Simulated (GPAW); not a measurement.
The Cl K edge of atom 2 in KClO3 (R3m), with 3 O at 1.51 Å (pyramidal, site symmetry 3m), was computed in 2 ways: full core hole (charged cell) and no core hole. Program and functional: GPAW, LDA, Gaussian full width 0.9 eV up to 4 eV, rising linearly to 3.5 eV at 25 eV; cells of 5 and 20 atoms (the run without a hole in the smaller).

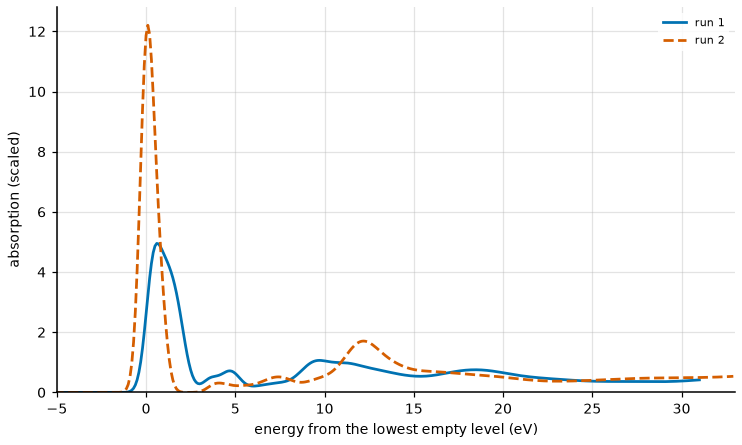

Each run is counted from its own lowest empty level or Fermi level and scaled to a mean of 1 over its first 20 eV.

Q: Which run is which?

Run 1: no core hole (area from −2 to 6 eV 11.2, main maxima 0.6 eV (4.95), 4.7 eV (0.72), 9.7 eV (1.07) and 18.4 eV (0.75)). Run 2: full core hole (charged cell) (area from −2 to 6 eV 14.8, main maxima 0.1 eV (12.20) and 12.2 eV (1.71)). With each curve scaled to its own mean, the area from −2 to 6 eV with the hole is 14.8 against 11.2, and the centre of weight from −1 to 20 eV moves by -1.1 eV: the hole pulls the absorber's empty states down.

Wall times in the study that this comes from, which may hold more runs than are used here (GPAW, LDA, KClO3), all on 4 MPI ranks of Arm Neoverse V2, shared host:

| run | atoms | k-mesh | cutoff | spectrum's k-mesh | empty bands | core hole | wall time |
| --- | --- | --- | --- | --- | --- | --- | --- |
| SCF | 5 | 6×6×6 | 500 eV | – | – | – | 13 s |
| core-level spectrum | 5 | 6×6×6 | 500 eV | 5×5×5 | 56 | – | 34 s |
| SCF | 20 | 3×3×3 | 500 eV | – | – | – | 50 s |
| core-level spectrum | 20 | 3×3×3 | 500 eV | 3×3×3 | 214 | FCH | 5.3 min |
| SCF (altered settings) | 20 | 3×3×3 | 120 eV | – | – | – | 12 s |
| core-level spectrum (altered settings) | 20 | 3×3×3 | 120 eV | 2×2×2 | 214 | FCH | 45 s |

[Hosts, paths, dates, database ids (printed as entryN), source tags and the programs' standing remarks are cut or masked in the printed files.]

[Lists of maxima count a maximum above −3 eV only where it reaches 4 % of the highest in the window and stands out from its surroundings by 2 % of it (1.5 % where it reaches 55 %); shoulders and weaker maxima are passed over, and of the rest the first, up to two pre-edge ones and the few strongest are named.]
